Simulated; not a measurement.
**Geometry relaxation of CH4ClNOSi**

System: CH4ClNOSi.
Method: RKS PBE-D4/def2-SVP.

The geometry: force-field start. Figures and captions count atoms from 1; the log counts them from 0 in places.

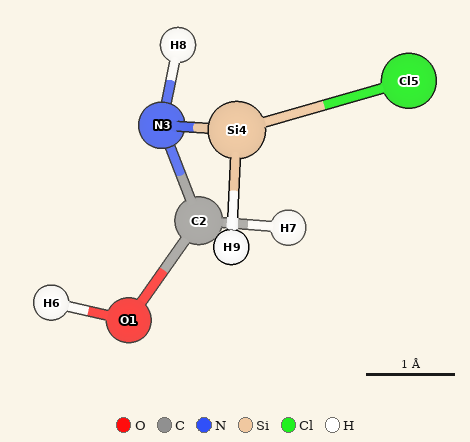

Figure 1. The input geometry (ball-and-stick view, seen at a tilt; atoms are numbered from 1 in the order of the input).

Input
```yaml
crystal:
  periodic: [false, false, false]
  atoms:
    - {symbol: O, position_ang: [-0.850100, 0.884700, 1.390800]}
    - {symbol: C, position_ang: [-0.045500, 0.928700, 0.219500]}
    - {symbol: N, position_ang: [0.897800, -0.077200, 0.233100]}
    - {symbol: Si, position_ang: [0.200500, -1.260900, -0.509000]}
    - {symbol: Cl, position_ang: [0.066200, -1.003500, -2.555800]}
    - {symbol: H, position_ang: [-0.382800, 0.646800, 2.145900]}
    - {symbol: H, position_ang: [-0.407600, 1.316100, -0.712800]}
    - {symbol: H, position_ang: [1.791100, 0.216200, -0.291200]}
    - {symbol: H, position_ang: [-1.181000, -1.697200, 0.062400]}
basis:
  gaussian: {orbitals: def2-SVP}
hamiltonian: {xc: pbe, dispersion: d4}
relax: {f_tol: 0.03, max_steps: 200}
```

Hardware: 4 threads of Arm Neoverse V1, 23 GiB of memory available, shared host.

Run as:
```bash
dft run in.yaml --threads 4 --pin off --events-out ev --progress --plain --max-ram 10444MiB
```

The program's output
```
Functional definition: PBE
  name "PBE"
  cite "Perdew, Burke & Ernzerhof, Phys. Rev. Lett. 77, 3865 (1996) doi:10.1103/PhysRevLett.77.3865"
  parent pbe
  parameter kappa = 0.804
  parameter beta = 0.06672455060314922
  exchange = pbe_x(kappa = kappa, mu = beta*pi^2/3)
  correlation = pbe_c(beta = beta)
1096 factors; their error is unknown
mean field evaluation 1: about -24997.0737 eV, gradient 7.8e1 eV
mean field evaluation 2: about -24803.6561 eV, gradient 2.5e2 eV
mean field evaluation 4: about -25008.6733 eV, gradient 4.6e1 eV
mean field evaluation 8: about -25012.8050 eV, gradient 1.2e0 eV
mean field evaluation 16: about -25012.7327 eV, gradient 2.6e-3 eV
mean field -25012.73273724 eV, -919.2009738542 hartree, gradient 3.8e-5 eV, S^2 0.000000; 0 other end points of the search recorded, 0 dependent functions left out
the calculation of the forces begins
reference -25012.73276830 eV, -919.2009749960 hartree; 28, 28 occupied and 70, 70 virtual orbitals, 1096 factors
relax step   1: F+E_penalty+E_count = -25012.96899358 eV  Δ(F+E_penalty+E_count) = +0.000e0 eV  max|allowed force component| = 7.451e0 eV/Å  Δτ_max = 0.0000 Å  (31 SCF iters, accepted)
these checks for a lower state are left out or cut short: starts, cluster_reference, orbital_swaps, neighbouring_geometries, increment
1096 factors; their error is unknown
mean field -25014.03937493 eV, -919.2489919038 hartree, gradient 1.3e-5 eV, S^2 0.000000; 0 other end points of the search recorded, 0 dependent functions left out
[... from here on the field's lines of each further geometry are left out, up to the last ...]
relax step   2: F+E_penalty+E_count = -25014.27106584 eV  Δ(F+E_penalty+E_count) = -1.302e0 eV  max|allowed force component| = 4.496e0 eV/Å  Δτ_max = 0.1950 Å  (39 SCF iters, accepted)
relax step   3: F+E_penalty+E_count = -25014.90286348 eV  Δ(F+E_penalty+E_count) = -6.318e-1 eV  max|allowed force component| = 1.989e0 eV/Å  Δτ_max = 0.1773 Å  (39 SCF iters, accepted)
relax step   4: F+E_penalty+E_count = -25015.08453803 eV  Δ(F+E_penalty+E_count) = -1.817e-1 eV  max|allowed force component| = 9.685e-1 eV/Å  Δτ_max = 0.1684 Å  (39 SCF iters, accepted)
relax step   5: F+E_penalty+E_count = -25015.13926921 eV  Δ(F+E_penalty+E_count) = -5.473e-2 eV  max|allowed force component| = 5.454e-1 eV/Å  Δτ_max = 0.0414 Å  (32 SCF iters, accepted)
relax step   6: F+E_penalty+E_count = -25015.18279719 eV  Δ(F+E_penalty+E_count) = -4.353e-2 eV  max|allowed force component| = 6.978e-1 eV/Å  Δτ_max = 0.1839 Å  (32 SCF iters, accepted)
relax step   7: F+E_penalty+E_count = -25015.21775132 eV  Δ(F+E_penalty+E_count) = -3.495e-2 eV  max|allowed force component| = 4.210e-1 eV/Å  Δτ_max = 0.0990 Å  (31 SCF iters, accepted)
relax step   8: F+E_penalty+E_count = -25015.23735040 eV  Δ(F+E_penalty+E_count) = -1.960e-2 eV  max|allowed force component| = 1.551e-1 eV/Å  Δτ_max = 0.0813 Å  (32 SCF iters, accepted)
relax step   9: F+E_penalty+E_count = -25015.24314290 eV  Δ(F+E_penalty+E_count) = -5.792e-3 eV  max|allowed force component| = 7.707e-2 eV/Å  Δτ_max = 0.0570 Å  (31 SCF iters, accepted)
relax step  10: F+E_penalty+E_count = -25015.24414655 eV  Δ(F+E_penalty+E_count) = -1.004e-3 eV  max|allowed force component| = 1.098e-1 eV/Å  Δτ_max = 0.0492 Å  (32 SCF iters, accepted)
relax step  11: F+E_penalty+E_count = -25015.24650590 eV  Δ(F+E_penalty+E_count) = -2.359e-3 eV  max|allowed force component| = 1.295e-1 eV/Å  Δτ_max = 0.0330 Å  (33 SCF iters, accepted)
relax step  12: F+E_penalty+E_count = -25015.24918528 eV  Δ(F+E_penalty+E_count) = -2.679e-3 eV  max|allowed force component| = 1.868e-1 eV/Å  Δτ_max = 0.0384 Å  (31 SCF iters, accepted)
relax step  13: F+E_penalty+E_count = -25015.25015564 eV  Δ(F+E_penalty+E_count) = -9.704e-4 eV  max|allowed force component| = 7.377e-2 eV/Å  Δτ_max = 0.0197 Å  (32 SCF iters, accepted)
relax step  14: F+E_penalty+E_count = -25015.25085939 eV  Δ(F+E_penalty+E_count) = -7.037e-4 eV  max|allowed force component| = 8.409e-2 eV/Å  Δτ_max = 0.0180 Å  (32 SCF iters, accepted)
relax step  15: F+E_penalty+E_count = -25015.25122451 eV  Δ(F+E_penalty+E_count) = -3.651e-4 eV  max|allowed force component| = 3.276e-2 eV/Å  Δτ_max = 0.0093 Å  (34 SCF iters, accepted)
the calculation of the forces begins
reference -25015.01558230 eV, -919.2848668628 hartree; 28, 28 occupied and 70, 70 virtual orbitals, 1096 factors
relax step  16: F+E_penalty+E_count = -25015.25130010 eV  Δ(F+E_penalty+E_count) = -7.559e-5 eV  max|allowed force component| = 1.001e-2 eV/Å  Δτ_max = 0.0066 Å  (34 SCF iters, accepted)
```

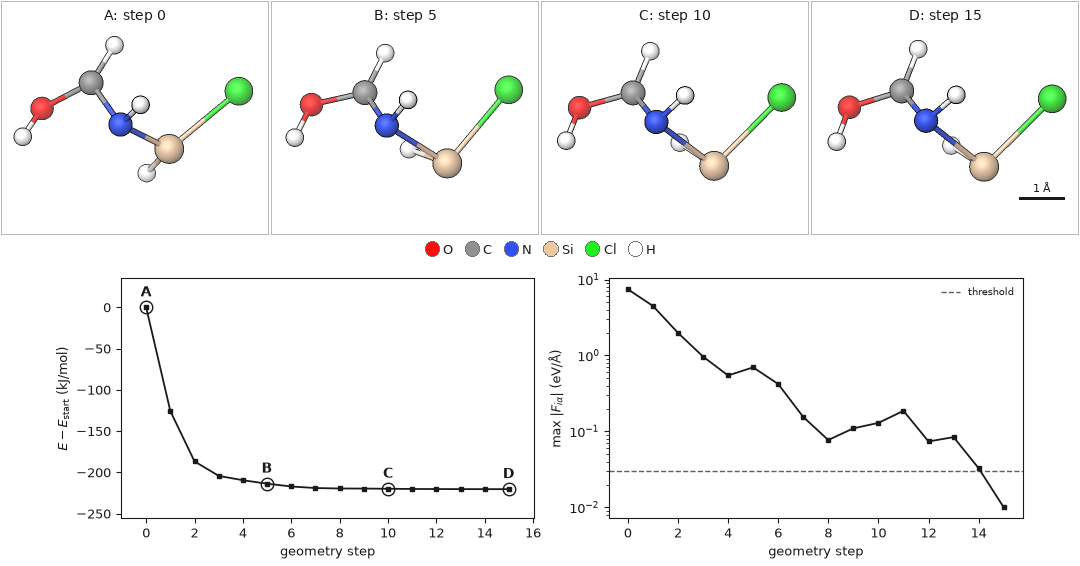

Figure 2. Frames of the relaxation (ball-and-stick view, seen at a tilt) above the curves, on which the letters mark them (the first geometry is step 0 here and step 1 in the log).

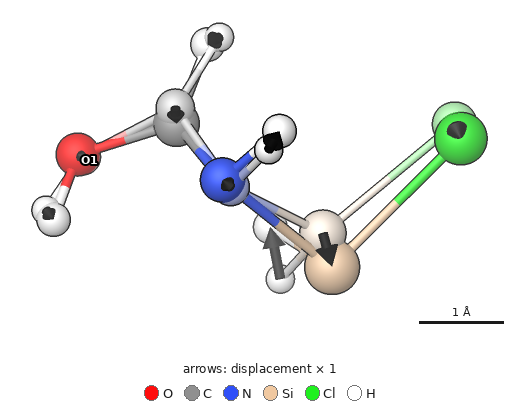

Figure 3. Start (faint) and end (solid) with the displacements as black arrows, at true length (ball-and-stick view, seen at a tilt). The two geometries are laid on each other by the best rigid fit. After 15 geometry steps the energy has fallen by 220.2 kJ/mol. Largest force component: 7.5 eV/Å at the start, 0.01 eV/Å at the end. The largest move after the best rigid fit is that of H9, 0.64 Å. By element the largest moves are H 0.64 Å, Si 0.42 Å, Cl 0.32 Å, C 0.22 Å, N 0.18 Å, O 0.09 Å. Distances before and after: N3–Si4 1.561 → 2.023 Å, Si4–Cl5 2.067 → 2.173 Å, O1–C2 1.422 → 1.329 Å, O1–H6 0.919 → 0.985 Å. Among the angles that change: N3–Si4–H9 115.7° → 89.8°, N3–Si4–Cl5 113.9° → 95.3°, Cl5–Si4–H9 109.9° → 97.1°. (Atoms are counted from 1 in the order of the input.)

```
1096 factors; their error is unknown
mean field -25015.01555127 eV, -919.2848657225 hartree, gradient 1.4e-5 eV, S^2 0.000000; 1 other end points of the search recorded, 0 dependent functions left out
the calculation of the forces begins
reference -25015.01558230 eV, -919.2848668628 hartree; 28, 28 occupied and 70, 70 virtual orbitals, 1096 factors
Total energy: -25015.25133113 eV, -919.2935304727 hartree
Atom 0 at    -0.801031     0.931679     1.441574 Å, force    -0.003854     0.002052    -0.003792 eV/Å
Atom 1 at    -0.150746     0.741017     0.298567 Å, force     0.003824    -0.003496     0.009533 eV/Å
Atom 2 at     0.996549     0.061847     0.286900 Å, force     0.005209    -0.002900    -0.000882 eV/Å
Atom 3 at     0.205890    -1.663127    -0.414666 Å, force     0.002626    -0.006367     0.001713 eV/Å
Atom 4 at     0.356610    -1.114723    -2.512282 Å, force     0.000891     0.001559    -0.007157 eV/Å
Atom 5 at    -0.263220     0.499727     2.144654 Å, force    -0.004649     0.002584    -0.002738 eV/Å
Atom 6 at    -0.595942     1.291022    -0.552471 Å, force     0.005528    -0.003714     0.002496 eV/Å
Atom 7 at     1.565537     0.306646    -0.537758 Å, force    -0.010014     0.004046    -0.003835 eV/Å
Atom 8 at    -1.225046    -1.100388    -0.171617 Å, force     0.000439     0.006236     0.004662 eV/Å
Dipole moment:     0.022533     0.508423     0.483592 e Å
```

Trajectory as extended XYZ (Å, eV, eV/Å), 16 frames, from step=1 to step=16
```
9
Properties=species:S:1:pos:R:3:forces:R:3 step=1 energy=-25012.96899
O    -0.8501    0.8847    1.3908   -1.8426   2.3464  -4.7142
C    -0.0455    0.9287    0.2195   -1.5777  -1.6624   3.4247
N     0.8978   -0.0772    0.2331    7.1871   6.6592   2.3576
Si    0.2005   -1.2609   -0.5090   -4.5250  -7.4507  -2.9384
Cl    0.0662   -1.0035   -2.5558   -0.2364   0.1762  -1.0344
H    -0.3828    0.6468    2.1459    2.3204  -0.9300   2.3331
H    -0.4076    1.3161   -0.7128   -1.0751   0.8010  -0.5044
H     1.7911    0.2162   -0.2912   -0.9416  -0.5159   1.4752
H    -1.1810   -1.6972    0.0624    0.6910   0.5763  -0.3991
9
Properties=species:S:1:pos:R:3:forces:R:3 step=2 energy=-25014.27107
O    -0.8310    1.0199    1.4447    0.1514   0.4604  -2.4442
C    -0.1352    0.8270    0.2389   -0.1677  -1.2102   2.3550
N     0.9191   -0.1027    0.2568    2.1408   4.4961   1.1987
Si    0.2599   -1.3749   -0.5675   -2.0420  -4.0054  -2.0180
Cl    0.0340   -1.0384   -2.6536    0.0517   0.1977  -0.1604
H    -0.2626    0.7925    2.1945    0.5789  -0.3294   0.1423
H    -0.5651    1.2556   -0.6749   -0.2950   0.1946   0.0916
H     1.8392    0.2189   -0.1344   -0.6885  -0.1939   0.6848
H    -1.1697   -1.6442   -0.1216    0.2704   0.3900   0.1503
9
Properties=species:S:1:pos:R:3:forces:R:3 step=3 energy=-25014.90286
O    -0.8223    1.0629    1.3992    1.0816  -0.4512  -0.4761
C    -0.1904    0.7457    0.2303    0.7475  -0.6864   0.8532
N     0.9400   -0.0835    0.2481   -1.0841   1.9890   0.6155
Si    0.2775   -1.5065   -0.5802   -0.5483  -1.2645  -0.6831
Cl    0.0484   -1.0025   -2.6684    0.0166   0.0297   0.1565
H    -0.2197    0.7167    2.1171   -0.4802   0.1478  -0.4589
H    -0.6361    1.2431   -0.6561    0.0953  -0.2091   0.0944
H     1.8552    0.2596   -0.0562   -0.0528   0.1425  -0.0602
H    -1.1639   -1.4816   -0.0512    0.2243   0.3022  -0.0413
9
Properties=species:S:1:pos:R:3:forces:R:3 step=4 energy=-25015.08454
O    -0.8055    1.0673    1.3686    0.1904  -0.2493   0.3144
C    -0.1672    0.6986    0.2605   -0.6668   0.6658  -0.8028
N     0.9289   -0.0448    0.2437    0.9685  -0.5775   0.6330
Si    0.2704   -1.5974   -0.5959    0.1714  -0.1927   0.1489
Cl    0.0499   -0.9919   -2.6444   -0.0592   0.0596  -0.0995
H    -0.3065    0.6562    2.1125   -0.0497   0.0188   0.0689
H    -0.5897    1.1963   -0.6337   -0.1528   0.0013  -0.0516
H     1.8200    0.2987   -0.1265   -0.1490   0.1236  -0.1228
H    -1.1117   -1.3293   -0.0018   -0.2529   0.1503  -0.0885
9
Properties=species:S:1:pos:R:3:forces:R:3 step=5 energy=-25015.13927
O    -0.8089    1.0320    1.3601   -0.0099  -0.0274   0.0166
C    -0.1645    0.6914    0.2431   -0.2349   0.2336  -0.1094
N     0.9490   -0.0521    0.2693    0.1728  -0.1421   0.5454
Si    0.2749   -1.6140   -0.5625    0.0708  -0.0870  -0.0792
Cl    0.0503   -0.9684   -2.6163    0.0164  -0.0205   0.0002
H    -0.3013    0.6560    2.1143    0.0434  -0.0919  -0.0209
H    -0.5853    1.2019   -0.6468   -0.0254  -0.0908  -0.0221
H     1.7986    0.3114   -0.1595    0.1250   0.0961  -0.3103
H    -1.1243   -1.3046   -0.0188   -0.1582   0.1300  -0.0204
9
Properties=species:S:1:pos:R:3:forces:R:3 step=6 energy=-25015.18280
O    -0.8136    0.9705    1.3619   -0.2009   0.2249   0.0187
C    -0.1458    0.6731    0.2513   -0.1795  -0.3445   0.2056
N     1.0029   -0.0377    0.3300    0.5020   0.6978  -0.5508
Si    0.2674   -1.6276   -0.4950   -0.3515   0.0441  -0.1142
Cl    0.1054   -0.9606   -2.5677    0.1380  -0.0478   0.0890
H    -0.3115    0.6110    2.1258    0.1390  -0.0830  -0.0456
H    -0.6085    1.1224   -0.6547    0.2511   0.0227   0.0909
H     1.7523    0.3335   -0.3018   -0.5421  -0.4009   0.3297
H    -1.1601   -1.1308   -0.0669    0.2439  -0.1134  -0.0232
9
Properties=species:S:1:pos:R:3:forces:R:3 step=7 energy=-25015.21775
O    -0.8018    0.9861    1.3921   -0.1907  -0.0197  -0.0371
C    -0.1769    0.6575    0.2625    0.1778   0.0057   0.1144
N     0.9881   -0.0308    0.3149    0.1899   0.4210  -0.3557
Si    0.2487   -1.6400   -0.4874   -0.1452   0.0452  -0.1010
Cl    0.2015   -0.9846   -2.5687    0.0411  -0.0435   0.1230
H    -0.2848    0.6073    2.1379    0.0958  -0.0485  -0.0533
H    -0.6060    1.1697   -0.6262    0.1054  -0.1248   0.0813
H     1.6942    0.3220   -0.3657   -0.3798  -0.2576   0.2512
H    -1.1744   -1.1335   -0.0765    0.1056   0.0223  -0.0226
9
Properties=species:S:1:pos:R:3:forces:R:3 step=8 energy=-25015.23735
O    -0.8066    0.9656    1.4124    0.0544  -0.1127   0.0215
C    -0.1838    0.6543    0.2759    0.0211   0.0449  -0.1551
N     0.9903   -0.0099    0.2999    0.0124   0.0988   0.1461
Si    0.2290   -1.6415   -0.4633   -0.0564   0.0233  -0.0330
Cl    0.2754   -1.0010   -2.5427    0.0036  -0.0367   0.0149
H    -0.2620    0.5873    2.1416   -0.0029   0.0191  -0.0459
H    -0.6248    1.1551   -0.6108    0.0546  -0.0190   0.0753
H     1.6472    0.3029   -0.4293   -0.0778  -0.0003  -0.0168
H    -1.1761   -1.0592   -0.1007   -0.0090  -0.0173  -0.0071
9
Properties=species:S:1:pos:R:3:forces:R:3 step=9 energy=-25015.24314
O    -0.8136    0.9333    1.4218    0.0771  -0.0343   0.0391
C    -0.1830    0.6596    0.2792    0.0155   0.0576  -0.0138
N     0.9989    0.0131    0.3032   -0.0506   0.0305   0.0037
Si    0.2140   -1.6339   -0.4476   -0.0121  -0.0323  -0.0113
Cl    0.3108   -1.0456   -2.5415   -0.0174  -0.0001   0.0757
H    -0.2498    0.5619    2.1404   -0.0462   0.0158  -0.0476
H    -0.6144    1.1802   -0.5974   -0.0028   0.0045   0.0265
H     1.6168    0.3139   -0.4644   -0.0087  -0.0153  -0.0097
H    -1.1911   -1.0287   -0.1109    0.0453  -0.0264  -0.0626
9
Properties=species:S:1:pos:R:3:forces:R:3 step=10 energy=-25015.24415
O    -0.8108    0.9225    1.4322    0.0558  -0.0566  -0.0229
C    -0.1839    0.6655    0.2835    0.0591   0.1098   0.0552
N     1.0010    0.0285    0.3015   -0.0325   0.0183  -0.0304
Si    0.2138   -1.6407   -0.4231   -0.0511  -0.0094  -0.0539
Cl    0.3239   -1.0672   -2.5175    0.0374  -0.0149  -0.0082
H    -0.2388    0.5458    2.1409   -0.0436   0.0134  -0.0167
H    -0.6130    1.1995   -0.5844   -0.0417  -0.0011  -0.0068
H     1.5940    0.3163   -0.4921   -0.0177  -0.0309   0.0276
H    -1.1976   -1.0165   -0.1581    0.0343  -0.0286   0.0562
9
Properties=species:S:1:pos:R:3:forces:R:3 step=11 energy=-25015.24651
O    -0.8049    0.9265    1.4424    0.0130  -0.0494  -0.0421
C    -0.1820    0.6829    0.2906    0.1295   0.0443  -0.0145
N     0.9964    0.0363    0.2959   -0.0584   0.0242  -0.0012
Si    0.2095   -1.6458   -0.4226   -0.0660   0.0190  -0.0041
Cl    0.3490   -1.0886   -2.5177    0.0196  -0.0019  -0.0176
H    -0.2364    0.5333    2.1440   -0.0192   0.0079   0.0158
H    -0.6177    1.2190   -0.5732   -0.0383   0.0035   0.0133
H     1.5795    0.3124   -0.5086   -0.0089  -0.0057   0.0152
H    -1.2048   -1.0223   -0.1679    0.0287  -0.0419   0.0350
9
Properties=species:S:1:pos:R:3:forces:R:3 step=12 energy=-25015.24919
O    -0.7981    0.9280    1.4464   -0.0476   0.0165  -0.0373
C    -0.1692    0.7156    0.2946    0.1868  -0.1028   0.0095
N     0.9942    0.0483    0.2869   -0.1221   0.0711   0.0363
Si    0.2004   -1.6514   -0.4192   -0.0489   0.0156   0.0419
Cl    0.3738   -1.1058   -2.5131   -0.0200   0.0042  -0.0352
H    -0.2415    0.5113    2.1428    0.0120  -0.0024   0.0312
H    -0.6154    1.2527   -0.5623   -0.0265   0.0323   0.0002
H     1.5694    0.3099   -0.5273    0.0022  -0.0036  -0.0208
H    -1.2249   -1.0549   -0.1660    0.0640  -0.0310  -0.0258
9
Properties=species:S:1:pos:R:3:forces:R:3 step=13 energy=-25015.25016
O    -0.7982    0.9279    1.4475   -0.0519   0.0382  -0.0287
C    -0.1608    0.7305    0.2984    0.0600  -0.0603  -0.0477
N     0.9939    0.0557    0.2880   -0.0376   0.0429  -0.0068
Si    0.2026   -1.6544   -0.4194   -0.0549   0.0015   0.0452
Cl    0.3695   -1.1206   -2.5173   -0.0114   0.0177  -0.0117
H    -0.2485    0.5033    2.1449    0.0117  -0.0048   0.0195
H    -0.6107    1.2714   -0.5581    0.0228  -0.0090   0.0738
H     1.5668    0.3102   -0.5302    0.0078   0.0035  -0.0177
H    -1.2261   -1.0702   -0.1709    0.0535  -0.0296  -0.0259
9
Properties=species:S:1:pos:R:3:forces:R:3 step=14 energy=-25015.25086
O    -0.8008    0.9297    1.4430   -0.0352   0.0305  -0.0127
C    -0.1547    0.7376    0.2977    0.0248  -0.0688   0.0841
N     0.9940    0.0595    0.2886    0.0431  -0.0051  -0.0215
Si    0.2060   -1.6596   -0.4193   -0.0302   0.0049   0.0255
Cl    0.3568   -1.1208   -2.5183   -0.0007   0.0140   0.0011
H    -0.2579    0.5022    2.1445    0.0023  -0.0042  -0.0005
H    -0.6000    1.2825   -0.5534   -0.0278   0.0448  -0.0469
H     1.5687    0.3106   -0.5296    0.0019   0.0001  -0.0166
H    -1.2236   -1.0880   -0.1703    0.0218  -0.0161  -0.0125
9
Properties=species:S:1:pos:R:3:forces:R:3 step=15 energy=-25015.25122
O    -0.8019    0.9299    1.4404   -0.0140   0.0143  -0.0098
C    -0.1526    0.7375    0.2968   -0.0102   0.0006   0.0303
N     0.9957    0.0598    0.2879    0.0328  -0.0075  -0.0111
Si    0.2066   -1.6623   -0.4161   -0.0074   0.0045   0.0047
Cl    0.3529   -1.1137   -2.5137    0.0030   0.0022  -0.0071
H    -0.2618    0.5015    2.1437   -0.0039  -0.0009  -0.0049
H    -0.5966    1.2876   -0.5549    0.0044  -0.0074   0.0061
H     1.5689    0.3086   -0.5324   -0.0071  -0.0019  -0.0087
H    -1.2226   -1.0952   -0.1688    0.0025  -0.0038   0.0004
9
Properties=species:S:1:pos:R:3:forces:R:3 step=16 energy=-25015.25130
O    -0.8010    0.9317    1.4416   -0.0039   0.0021  -0.0038
C    -0.1507    0.7410    0.2986    0.0038  -0.0035   0.0095
N     0.9965    0.0618    0.2869    0.0052  -0.0029  -0.0009
Si    0.2059   -1.6631   -0.4147    0.0026  -0.0064   0.0017
Cl    0.3566   -1.1147   -2.5123    0.0009   0.0016  -0.0072
H    -0.2632    0.4997    2.1447   -0.0046   0.0026  -0.0027
H    -0.5959    1.2910   -0.5525    0.0055  -0.0037   0.0025
H     1.5655    0.3066   -0.5378   -0.0100   0.0040  -0.0038
H    -1.2250   -1.1004   -0.1716    0.0004   0.0062   0.0047
```

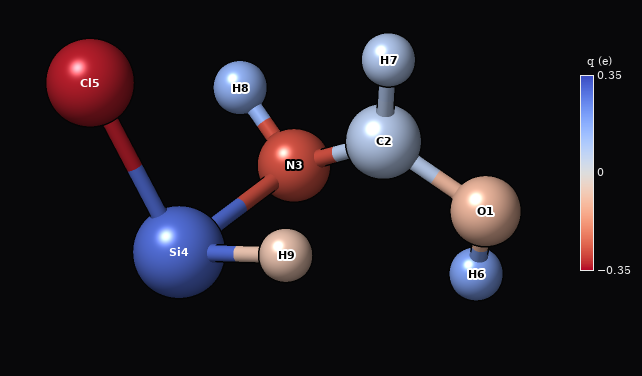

Figure 4. Mulliken charges, as the colour of each atom (ball-and-stick view, seen at a tilt; atoms are numbered from 1 in the order of the input). By element: O −0.10, C +0.07, N −0.28, Si +0.29, Cl −0.33 and H −0.07 to +0.19 e.

Key numbers

| quantity | value |
| --- | --- |
| outcome | converged |
| total energy | −25015.2513 eV |
| mean-field energy | −25015.0156 eV |
| dispersion energy | −0.2357 eV |
| SCF solution under orbital rotations | stable |
| largest force (length of the vector) at the end | 0.011 eV/Å |
| dipole moment | 3.37 D |
| wall time | 21 s (CPU time 73 s) |
| peak memory | 0.18 GiB |
